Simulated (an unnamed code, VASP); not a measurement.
**Cross-check of InP between VASP and the unnamed code**

Aim: how closely do two programs agree when they are given the same cell, functional and k mesh?

Method: plane waves, with VASP 6.6.1 beside it; single point at PBEsol, in the unnamed code.

## Step 1: Starting point

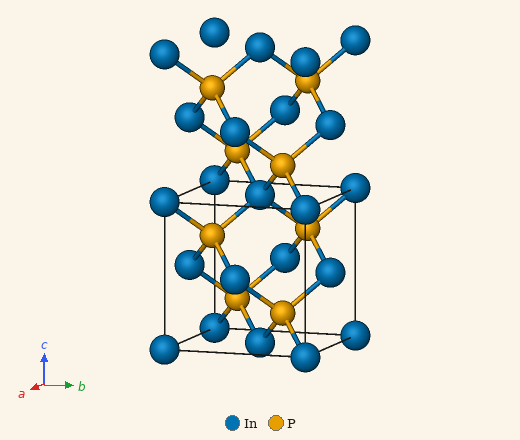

The cell as given, slightly off an axis (indium blue, phosphorus orange). 1×1×2 cells are drawn. This picture shows the conventional cell, with its axes. Bonds to atoms that aren't drawn are left out. Some periodic images of atoms are drawn too.

Coordinates:

```xyz
2
Lattice="0.0000 2.9343 2.9343 2.9343 0.0000 2.9343 2.9343 2.9343 0.0000" Properties=species:S:1:pos:R:3 pbc="T T T"
In    0.0000    0.0000    0.0000
P     4.4015    4.4015    4.4015
```

## Step 2: VASP: single point, PBEsol

A single point gives forces, pressure and levels at one fixed geometry, so differences don't come from the geometry; what else differs is listed under the comparison.

Lines of VASP's logs that name or quote its potential files are left out.

Contents of INCAR:

```
SYSTEM = InP
PREC = Accurate
ENCUT = 400
EDIFF = 1E-05
NELM = 100
ISMEAR = 0
SIGMA = 0.05
LREAL = .FALSE.
ALGO = Normal
GGA = PS
NBANDS = 15
LORBIT = 11
LWAVE = .FALSE.
LCHARG = .FALSE.
KPAR = 2
```

Contents of POSCAR:

```
InP
1.0
    0.0000000000      2.9343500000      2.9343500000
    2.9343500000      0.0000000000      2.9343500000
    2.9343500000      2.9343500000      0.0000000000
In P
1 1
Direct
    0.0000000000      0.0000000000      0.0000000000
    0.7500000000      0.7500000000      0.7500000000
```

Contents of KPOINTS:

```
Automatic mesh
0
Gamma
6 6 6
0 0 0
```

Potentials, in the order of the species: In_d and P (PBE family, release 64).

The run is started by

```console
mpirun -np 2 vasp_std
```

Numbers of over 12 decimals in the logs are rounded to 6 here.

Output:

```text
[banner, memory and clock lines left out]
running    2 mpi-ranks, on    1 nodes
 distrk:  each k-point on    1 cores,    2 groups
 distr:  one band on    1 cores,    1 groups

 POSCAR found type information on POSCAR InP
 POSCAR found :  2 types and       2 ions
|                                                                             |
|               ----> ADVICE to this user running VASP <----                  |
|                                                                             |
|     You enforced a specific xc type in the INCAR file but a different       |
|     [... a line on the potential file left out ...]
|     I HOPE YOU KNOW WHAT YOU ARE DOING!                                     |
|                                                                             |

 LDA part: xc-table for (Slater+PW92), standard interpolation
 POSCAR, INCAR and KPOINTS ok, starting setup
 FFT: planning ... GRIDC
 FFT: planning ... GRID_SOFT
 FFT: planning ... GRID
 WAVECAR not read
 entering main loop
       N       E                     dE             d eps       ncg     rms          rms(c)
DAV:   1     0.100163221690E+03    0.10016E+03   -0.72283E+03   487   0.109E+03
DAV:   2    -0.285740301417E+01   -0.10302E+03   -0.98743E+02   529   0.269E+02
DAV:   3    -0.936941718369E+01   -0.65120E+01   -0.64777E+01   599   0.726E+01
DAV:   4    -0.954373561773E+01   -0.17432E+00   -0.17420E+00   623   0.131E+01
DAV:   5    -0.955148170444E+01   -0.77461E-02   -0.77458E-02   702   0.225E+00    0.544E+00
DAV:   6    -0.917884176466E+01    0.37264E+00   -0.59908E-01   771   0.142E+01    0.320E+00
DAV:   7    -0.914419896538E+01    0.34643E-01   -0.14930E-01   682   0.358E+00    0.112E+00
DAV:   8    -0.914152935381E+01    0.26696E-02   -0.14893E-02   650   0.152E+00    0.326E-01
DAV:   9    -0.914174193778E+01   -0.21258E-03   -0.12487E-03   628   0.443E-01    0.154E-01
DAV:  10    -0.914179679455E+01   -0.54857E-04   -0.16261E-04   754   0.135E-01    0.104E-01
DAV:  11    -0.914182506504E+01   -0.28270E-04   -0.39481E-05   578   0.711E-02    0.307E-02
DAV:  12    -0.914182431714E+01    0.74789E-06   -0.56182E-06   394   0.347E-02
   1 F= -.91418243E+01 E0= -.91418243E+01  d E =-.257821E-12
```

Parts of OUTCAR (step 2):

```text
ion  position               nearest neighbor table
   1  0.000  0.000  0.000-   2 2.54   2 2.54   2 2.54   2 2.54
   2  0.750  0.750  0.750-   1 2.54   1 2.54   1 2.54   1 2.54

  LATTYP: Found a face centered cubic cell.
 ALAT       =     5.8687000000

 Subroutine GETGRP returns: Found 24 space group operations
 (whereof 24 operations were pure point group operations)

The static configuration has the point symmetry T_d .

 Found     16 irreducible k-points:

   k-points           NKPTS =     16   k-points in BZ     NKDIM =     16   number of bands    NBANDS=     15

   dimension x,y,z NGX =    28 NGY =   28 NGZ =   28
   dimension x,y,z NGXF=    56 NGYF=   56 NGZF=   56

   ENCUT  =  400.0 eV  29.40 Ry    5.42 a.u.   6.77  6.77  6.77*2*pi/ulx,y,z

   NELECT =      18.0000    total number of electrons

 k-points in reciprocal lattice and weights: Automatic mesh
   0.00000000  0.00000000  0.00000000       0.005
   0.16666667  0.00000000  0.00000000       0.037
   0.33333333  0.00000000  0.00000000       0.037
   0.50000000  0.00000000  0.00000000       0.019
   0.16666667  0.16666667  0.00000000       0.028
   0.33333333  0.16666667  0.00000000       0.111
   0.50000000  0.16666667  0.00000000       0.111
  -0.33333333  0.16666667  0.00000000       0.111
  -0.16666667  0.16666667  0.00000000       0.056
[...]
-0.33333333  0.33333333  0.16666667       0.111
  -0.33333333  0.50000000  0.16666667       0.056

 average (electrostatic) potential at core
       1 -95.5319       2 -82.7779

 E-fermi :   5.2859

 k-point     1 :       0.0000    0.0000    0.0000
  band No.  band energies     occupation
    ...
      5      -8.9414      2.00000
      6      -6.4665      2.00000
      7       5.0560      2.00000
      8       5.0560      2.00000
      9       5.0560      2.00000
     10       5.6465      0.00000
     11       9.0665      0.00000
     12       9.0665      0.00000
     13       9.0665      0.00000
     14      13.3883      0.00000
    ...

 k-point     2 :       0.1667    0.0000    0.0000
  band No.  band energies     occupation
    ...
      5      -8.9409      2.00000
      6      -6.1521      2.00000
      7       2.8353      2.00000
      8       4.7473      2.00000
      9       4.7473      2.00000
     10       6.7596      0.00000
     11       9.4536      0.00000
     12       9.5094      0.00000
     13       9.5094      0.00000
     14      13.6056      0.00000
    ...

 k-point     3 :       0.3333    0.0000    0.0000
  band No.  band energies     occupation
    ...
      5      -8.9345      2.00000
      6      -5.3386      2.00000
      7       0.4469      2.00000
      8       4.2714      2.00000
      9       4.2714      2.00000
     10       6.6007      0.00000
     11       9.8478      0.00000
     12       9.8478      0.00000
     13      11.2051      0.00000
     14      13.7420      0.00000
    ...

  Total        0.0975822      0.0975822      0.0975822      0.0000000      0.0000000      0.0000000
  in kB        3.0939642      3.0939642      3.0939642      0.0000000      0.0000000      0.0000000
  external PRESSURE =       3.0939642 kB  Pullay stress =       0.0000000 kB

  energy-cutoff  :      400.00
  volume of cell :       50.53
      direct lattice vectors                 reciprocal lattice vectors
     0.000000000  2.934350000  2.934350000    -0.170395488  0.170395488  0.170395488
     2.934350000  0.000000000  2.934350000     0.170395488 -0.170395488  0.170395488
     2.934350000  2.934350000  0.000000000     0.170395488  0.170395488 -0.170395488

 POSITION                                       TOTAL-FORCE (eV/Angst)
 -----------------------------------------------------------------------------------
      0.00000      0.00000      0.00000         0.000000      0.000000      0.000000
      4.40152      4.40152      4.40152        -0.000000     -0.000000     -0.000000
 -----------------------------------------------------------------------------------
    total drift:                               -0.000000     -0.000000      0.000000

  FREE ENERGIE OF THE ION-ELECTRON SYSTEM (eV)
  ---------------------------------------------------
  free  energy   TOTEN  =        -9.1418243171 eV

  energy  without entropy=       -9.1418243171  energy(sigma->0) =       -9.14182432

 total charge
# of ion       s       p       d       tot
------------------------------------------
    1        0.828   0.772   9.900  11.500
    2        1.026   1.479   0.000   2.505
--------------------------------------------------
tot          1.854   2.251   9.900  14.005

[... 3 further parts left out ...]
```

The run ends at a pressure of 0.31 GPa.

## Step 3: unnamed code: single point, PBEsol

The unnamed code runs on its default PAW (the set named soft_2) files.

The same cell, functional, mesh and smearing now go to the unnamed code, which takes its cutoff from its data sets.

Contents of input.yaml:

```yaml
crystal:
  lattice:
    - [0.0, 2.93435, 2.93435]
    - [2.93435, 0.0, 2.93435]
    - [2.93435, 2.93435, 0.0]
  atoms:
    - { symbol: In, position: [0.0, 0.0, 0.0] }
    - { symbol: P, position: [0.75, 0.75, 0.75] }
hamiltonian:
  xc: pbesol
  pseudopotentials: { kind: paw }
kpoints:
  mp_grid: { grid: [6, 6, 6] }
scf:
  occupations: { method: gaussian, width: 0.05 }
  n_extra_bands: 4
output:
  forces: true
  stress: true
  eigenvalues: true
```

The run is started by

```console
dft run input.yaml --threads 2 --pin off --max-ram 4608MiB --backend cpu --events-out ev --progress --plain --runs-dir out
```

Output:

```text
scf.n_extra_bands = 4 over 9 filled bands (N_el = 18.0): the run solves 13 bands
Engine: dft, aarch64-unknown-linux-gnu
Pseudopotentials: kind: paw
Pseudopotential: In, paw, valence charge 13, recommended cutoff 420 eV (normal), In.paw
Pseudopotential: P, paw, valence charge 5, recommended cutoff 420 eV (normal), P.paw
Functional definition: PBEsol
  exchange = pbesol_x
  correlation = pbesol_c
Crystal: 2 atoms, lattice volume = 50.532 Å³
Basis set: ecut = 420 eV, 965 PW (Γ), exchange–correlation on 60×60×60 points (8 copies of the dense FFT grid, shifted against one another)
Bands: 13, of which v1, the nominal top of the filled ones, is band 9 counted from 1 (8 counted from 0)
Symmetry: 24 space group operations
Space group: F-43m (ITA 216), of the structure as read, at distance tolerance 3.7e-5 Å
k-points: 16 of 216 (time reversal used)
Non-local potential: In, projectors of the file, l = 0: 2, l = 1: 2, l = 2: 2, l = 3: 2
Non-local potential: P, projectors of the file, l = 0: 2, l = 1: 2, l = 2: 2
PAW form: soft (Blöchl's): semilocal exchange-correlation on the pseudo side does not see the compensation charge
PAW frozen core: In, regenerated for the run's functional, and the local potential with it (the file was generated under x = pbe(κ = 0.804, μ = 0.219515), c = pbe(β = 0.066725))
PAW frozen core: P, regenerated for the run's functional, and the local potential with it (the file was generated under x = pbe(κ = 0.804, μ = 0.219515), c = pbe(β = 0.066725))
PAW one-centre angular grid: In, 590 points (default); XC on 64 Gauss nodes
PAW one-centre angular grid: P, 110 points (default); XC on 64 Gauss nodes
Initial density: superposition of atomic densities (neutral atoms: chi_scale 0, normalization atom), corrected by the library's trained network
Initial wavefunctions: pseudopotential atomic-orbital guess
Functional: x = pbesol(κ = 0.804, μ = 0.123457), c = pbesol(β = 0.046)
SCF iter   1: F=—  HF=-6265.861942 eV  |F-HF|=—  |Δ(HF+E_count)|=         —  Δρ=5.13e-3  dr2=2.35e-2  ethr=1.77e-3  ⟨swp⟩=6.6  Hψ=1403  notcnv=0
preconditioner: auto → none  [insulator: Δε(μ)=0.552 eV  Ē_g=14.615 eV  σ=0.050 eV  W_gap=1.00  n_scr=14 (ndim 8)  ℏωp=22.2 eV  f_vac=0.021  D(μ)=0.00/eV (n_scr^D=0)  ε∞_Penn≈3.3]
SCF iter   2: F=—  HF=-6265.853382 eV  |F-HF|=—  |Δ(HF+E_count)|=   8.56e-3  Δρ=1.69e-3  dr2=1.32e-3  ethr=1.30e-4  ⟨swp⟩=2.6  Hψ=451  notcnv=0
SCF iter   3: F=—  HF=-6265.853047 eV  |F-HF|=—  |Δ(HF+E_count)|=   3.35e-4  Δρ=4.73e-4  dr2=1.35e-4  ethr=7.34e-6  ⟨swp⟩=2.0  Hψ=378  notcnv=0
SCF iter   4: F=—  HF=-6265.853062 eV  |F-HF|=—  |Δ(HF+E_count)|=   1.46e-5  Δρ=2.11e-4  dr2=2.04e-5  ethr=7.48e-7  ⟨swp⟩=2.1  Hψ=251  notcnv=0
SCF iter   5: F=—  HF=-6265.853070 eV  |F-HF|=—  |Δ(HF+E_count)|=   7.99e-6  Δρ=3.11e-5  dr2=6.93e-7  ethr=1.13e-7  ⟨swp⟩=2.2  Hψ=268  notcnv=0
SCF iter   6: F=-6265.853070 eV  HF=-6265.853070 eV  |F-HF|=1.56e-9  |Δ(HF+E_count)|=   1.42e-7  Δρ=3.07e-6  dr2=3.34e-9  ethr=5.56e-10  ⟨swp⟩=7.8  Hψ=1128  notcnv=0
SCF 1 converged in 6 iterations: F = -6265.853070 eV  dr2 = 3.34e-9
  greatest PAW one-centre occupation: 0.981 electrons in one spin orbital (limit 2), on the In atom at site 0 (counted from 0), in its partial waves of l = 2
SCF converged after 6 iterations
Free energy (F): -6265.853070 eV
Harris-Foulkes:  -6265.853070 eV  (|F-HF|=1.56e-9)
Internal energy: -6265.853070 eV  (E = F + TS)
E sigma→0 (E₀):  -6265.853070 eV
Fermi energy:    7.149199 eV
--- Per-component energies (eV) ---
  E_band       = -54.591480
  E_kinetic    = 313.582283
  E_local      = -1401.480024  (includes V_loc(G=0)·N_el)
  E_nonlocal   = 402.793457
  E_hartree    = 551.267684
  E_xc         = -274.111160
  E_vxc        = -160.168207  (∫ρ·V_xc dr)
  E_paw        = -4639.080676  (= ΣΔE_a)
  E_vpaw       = -311.853505  (= ΣTr[D̂ρ^β])
  E_aug_tail   = 0.000029  (compensation charges beyond the density's cutoff)
  E_ewald      = -1219.106662
  E_core_change = 0.281999  (= ΣΔE_core)
  E_smearing   = -0.000000  (= −TS)
  E_closure    = -0.000000  (closes the sum)
  Σ components = -6265.853070   (vs F -6265.853070, Δ=0.00e0)
--- Forces (eV/Å), atoms counted from 1 ---
  atom   1  In    -0.00000000     0.00000000     0.00000000
  atom   2  P      0.00000000    -0.00000000    -0.00000000
  max |Σ_I F_I| component: 1.30e-16 eV/Å
--- Stress (GPa, compression-positive) ---
        0.326586       0.000000      -0.000000
        0.000000       0.326586       0.000000
       -0.000000       0.000000       0.326586
  P = ⅓ Tr σ = 0.3266 GPa (3.266 kbar)
--- Band table (eV; the first three rows and the last of 16) ---
  k-point 0: bands = [... 5 lower, -4.6687, 6.8506, 6.8506, 6.8506, 7.4432, 10.8571, 10.8571, 10.8571]
  k-point 1: bands = [... 5 lower, -4.3547, 4.6316, 6.5423, 6.5423, 8.5561, 11.2450, 11.2990, 11.2990]
  k-point 2: bands = [... 5 lower, -3.5422, 2.2447, 6.0669, 6.0669, 8.3978, 11.6366, 11.6366, 12.9976]
  k-point 15: bands = [... 5 lower, -2.2128, 1.1617, 4.0136, 4.0337, 10.0225, 10.3923, 13.5395, 13.8084]
```

Wall time 0.75 s (2 threads of Arm Neoverse V2, shared host); peak memory 0.28 GiB.

The run ends at a pressure of 0.33 GPa.

## Step 4: Differences

Known differences besides the PAW data sets themselves: the cutoff is 420 eV in the unnamed code and 400 eV in VASP; the unnamed code makes its cores anew for this functional, VASP keeps those of its PBE data sets; VASP leaves aspherical gradient terms in its spheres out (LASPH is not set), the unnamed code keeps them. Total energies have different zeros and are not compared.

Both answers:

| quantity | unnamed code | VASP | difference |
| --- | --- | --- | --- |
| pressure (GPa) | 0.33 | 0.31 | +0.02 |
| gap on the k mesh (eV) | 0.593 | 0.591 | +0.002 |

The unnamed code's pressure holds a Pulay correction of 0.04 GPa; VASP's holds none.

## Step 5: What came out

```
difference in gap on the k mesh (single point, PBEsol) : 0.0021 eV
```

In words: The difference in gap on the k mesh is 0.0021 eV (single point, PBEsol), within the 0.08 eV picked in this series as the mark of a large difference. How closely two codes agree says nothing of how well the functional describes the real material.

[Lines on the potential files, build, host, timing and source positions are cut from VASP's logs without a mark.]

[Logs are printed without paths, hosts, clocks, repeated set-up lines and the standing remarks that a program may print on its own settings, such as how far it seeks lower states.]

[Hosts, paths, dates, database ids (printed as entryN), source tags and the programs' standing remarks are cut or masked in the printed files.]
